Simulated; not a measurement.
**A series of single points on SiC**

System: SiC (4 atoms in the cell).
Method: DFT LDA, scalar-relativistic, plane waves, PAW, PAW set soft_1, no spin polarisation.

The 7 runs differ only in the geometry, by a strain of the cell at fixed fractional positions. Against run 4, the strain is εzz = η. The structure derives from an entry of the Crystallography Open Database.

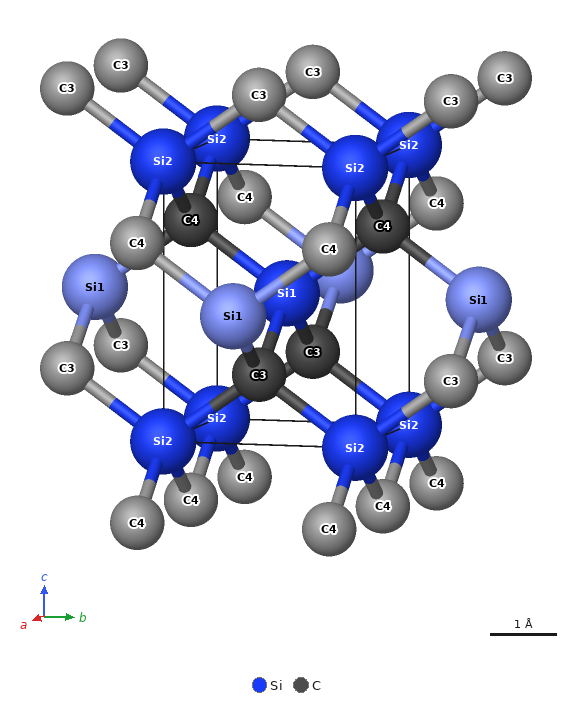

Figure 1. The structure of run 4 (ball-and-stick view of the cell of the calculation, seen slightly off an axis; neighbours outside the cell are drawn fainter; atoms are numbered from 1 in the order of the input).

## Input of run 4
```yaml
crystal:
  lattice:
    - [0.0, -2.1644105396, -2.1644105396]
    - [0.0, 2.1644105396, -2.1644105396]
    - [4.3288210792, 0.0, 0.0]
  atoms:
    - { symbol: Si, position: [0.5027721173, 0.5027721173, 0.5] }
    - { symbol: Si, position: [-0.0027721173, -0.0027721173, 0.0] }
    - { symbol: C, position: [0.0018766991, 0.4981233009, 0.25] }
    - { symbol: C, position: [0.4981233009, 0.0018766991, 0.75] }
basis:
  ecutwfc: 520.0
kpoints:
  mp_grid: { grid: [10, 10, 6] }
hamiltonian:
  xc: lda
  pseudopotentials: { kind: paw, paw: { folder: soft_1 } }
scf:
  occupations: { method: gaussian, width: 0.05 }
output:
  forces: true
  stress: true
  eigenvalues: true
```

Command:
```bash
dft run input.yaml --threads 1 --pin off --max-ram 2048MiB --backend cpu --events-out ev --progress --plain --runs-dir out
```

Lattice vectors (Å) and fractional positions of run 4:
```
   0.000000   -2.164411   -2.164411
   0.000000    2.164411   -2.164411
   4.328821    0.000000    0.000000
Si  0.502772  0.502772  0.500000
Si -0.002772 -0.002772  0.000000
C   0.001877  0.498123  0.250000
C   0.498123  0.001877  0.750000
```

Run 3 differs from it as follows:
```diff
-    - [0.0, -2.1644105396, -2.1644105396]
-    - [0.0, 2.1644105396, -2.1644105396]
+    - [0.0, -2.1644105396, -2.113979774]
+    - [0.0, 2.1644105396, -2.113979774]
```

## Results, with one run withheld

```tsv
run	strain parameter η (%)	free energy per atom, from the lowest run given (meV)	pressure (GPa)	gap on the mesh (eV)
1	−7.0000	64.09	18.67	0.49
2	−4.6700	28.36	11.88	0.76
3	−2.3300	?	?	?
4	0.0000	0.00	0.02	1.30
5	2.3300	6.85	−5.08	1.20
6	4.6700	27.31	−9.71	1.10
7	7.0000	60.76	−13.85	1.00
```

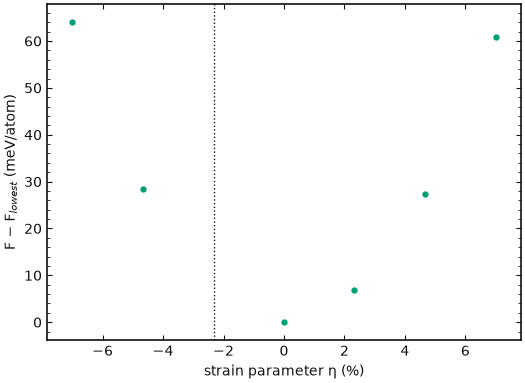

Figure 2. Free energy per atom of the runs given; the dotted line marks run 3.

Estimate the energy of run 3 from the others.

A cubic polynomial in the coordinate, fitted to the 6 runs given, misses them by at most 0.03 meV per atom. With x = η − 0.3883, it reads F = 0.21504 + 0.97438 x + 1.2683 x² − 0.0045942 x³ (meV per atom). At run 3 it gives 7.03 meV per atom, and the run itself gives 7.02. The fit has its minimum at η = 0.0050 %. The gap on the mesh lies between 0.49 eV (run 1) and 1.30 eV (run 4); run 3 has 1.03 eV. These are gaps of this functional on this mesh, which can miss the band edges; they aren't the measured gap.

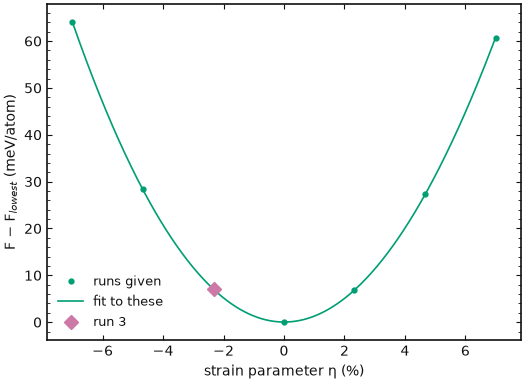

Figure 3. The fit and the withheld run.

## Output, shortened to warnings, some set-up lines, iterations and results (run 3)
```
Warning: [file] the record states the generating functional pbe (its physics header spells it `PBE`), which answers neither for hamiltonian.xc's functional nor for the lda family's — results may be inconsistent (PPs are generated against a specific XC)
Warning: [file] the record states the generating functional pbe (its physics header spells it `PBE`), which answers neither for hamiltonian.xc's functional nor for the lda family's — results may be inconsistent (PPs are generated against a specific XC)
Basis set: ecut = 520 eV, 1059 PW (Γ)
Symmetry: 4 space group operations
k-points: 124 of 600 (time reversal used)
Initial density: superposition of atomic densities (chi_scale 0.1, normalization cell, long waves kept (reshape's long-wave potential 0.00 eV rms))
[...]
SCF iter   1: F=—  HF=-1707.716349 eV  |F-HF|=—  |Δ(HF+E_count)|=         —  Δρ=1.46e-1  dr2=1.01e1  ethr=3.10e-3  ⟨swp⟩=6.0  Hψ=10576  notcnv=0
SCF iter   2: F=—  HF=-1704.586512 eV  |F-HF|=—  |Δ(HF+E_count)|=    3.13e0  Δρ=5.01e-2  dr2=6.24e-1  ethr=3.10e-3  ⟨swp⟩=4.2  Hψ=4969  notcnv=0
SCF iter   3: F=—  HF=-1704.401649 eV  |F-HF|=—  |Δ(HF+E_count)|=   1.85e-1  Δρ=1.89e-2  dr2=7.24e-2  ethr=3.10e-3  ⟨swp⟩=2.7  Hψ=3484  notcnv=0
SCF iter   4: F=—  HF=-1704.384967 eV  |F-HF|=—  |Δ(HF+E_count)|=   1.67e-2  Δρ=1.49e-3  dr2=4.73e-4  ethr=4.52e-4  ⟨swp⟩=2.1  Hψ=2104  notcnv=0
SCF iter   5: F=—  HF=-1704.385094 eV  |F-HF|=—  |Δ(HF+E_count)|=   1.27e-4  Δρ=1.77e-4  dr2=4.87e-6  ethr=2.96e-6  ⟨swp⟩=2.3  Hψ=2465  notcnv=0
SCF iter   6: F=—  HF=-1704.385095 eV  |F-HF|=—  |Δ(HF+E_count)|=   1.58e-6  Δρ=3.89e-5  dr2=6.01e-7  ethr=3.05e-8  ⟨swp⟩=2.3  Hψ=2382  notcnv=0
SCF iter   7: F=-1704.385095 eV  HF=-1704.385095 eV  |F-HF|=1.22e-8  |Δ(HF+E_count)|=   2.10e-7  Δρ=9.50e-6  dr2=2.44e-8  ethr=6.25e-10  ⟨swp⟩=6.5  Hψ=8730  notcnv=0
SCF 1 converged in 7 iterations: F = -1704.385095 eV  dr2 = 2.44e-8
SCF converged after 7 iterations
Free energy (F): -1704.385095 eV
Harris-Foulkes:  -1704.385095 eV  (|F-HF|=1.22e-8)
Internal energy: -1704.385095 eV  (E = F + TS)
E sigma→0 (E₀):  -1704.385095 eV
Fermi energy:    10.423993 eV
--- Per-component energies (eV) ---
  E_band       = 61.191378
  E_kinetic    = 271.172019
  E_local      = -188.577389  (includes V_loc(G=0)·N_el)
  E_nonlocal   = 95.416493
  E_hartree    = 62.169755
  E_xc         = -211.290301
  E_vxc        = -219.348354  (∫ρ·V_xc dr)
  E_paw        = -1155.581235  (= ΣΔE_a)
  E_vpaw       = -21.809317  (= ΣTr[D̂ρ^β])
  E_aug_tail   = 0.000021  (compensation charges beyond the density's cutoff)
  E_ewald      = -577.988785
  E_core_change = 0.294327  (= ΣΔE_core)
  E_smearing   = -0.000000  (= −TS)
  E_closure    = 0.000000  (closes the sum)
  Σ components = -1704.385095   (vs F -1704.385095, Δ=0.00e0)
--- Forces (eV/Å), atoms counted from 1 ---
  atom   1  Si     0.00000000     0.00000000     0.16244778
  atom   2  Si     0.00000000     0.00000000    -0.16244778
  atom   3  C      0.00000000     0.04626514     0.00000000
  atom   4  C      0.00000000    -0.04626514     0.00000000
  max |Σ_I F_I| component: 2.78e-17 eV/Å
--- Stress (GPa, compression-positive) ---
        3.718224       0.000000       0.000000
        0.000000       3.711282       0.000000
        0.000000       0.000000       9.540072
  P = ⅓ Tr σ = 5.6565 GPa (56.565 kbar)
```

The program warns: the PAW datasets were made with another functional.

Cost: 7 timed runs behind this (LDA single point; inputs of 4 atoms) needed 2.6 to 3 s of wall time each (median 2.7 s), on one thread of AMD EPYC 9R45 (Zen 5). The hosts were shared, so the times are rough. The program was a development build.
